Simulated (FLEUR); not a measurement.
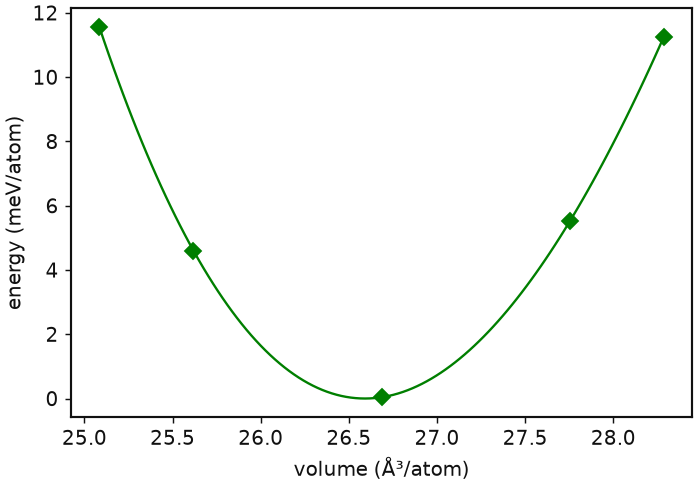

Caption: Energy against volume for In, space group Im-3m (No. 229).

A third-order Birch–Murnaghan fit gives V0 = 26.59 Å³/atom, B0 = 38.2 GPa and B′ = 5.6. The energy is 11.56 meV/atom at volume 25.08 Å³/atom and 11.26 meV/atom at 28.29 Å³/atom; the lowest computed point is at volume 26.69 Å³/atom (0.05 meV/atom), and no other minimum shows among the points.

How it was computed, with FLEUR MaX-R8.1 (later development tree): all-electron LAPW DFT, no spin polarisation; energies at scaled volumes of the given cell, shape and fractions fixed, counted from the fit's minimum, third-order Birch-Murnaghan fit. Level: r2SCAN.

- k mesh: 10×10×10
- occupations: Fermi–Dirac
- smearing width: 0.05 eV
- potentials: all electron
- program settings: basis FLAPW, kmax 4.1 1/bohr

Cell as given: a = 3.261 Å, b = 3.261 Å, c = 3.261 Å, α = 109.47°, β = 109.47°, γ = 109.47°; 1 atom.
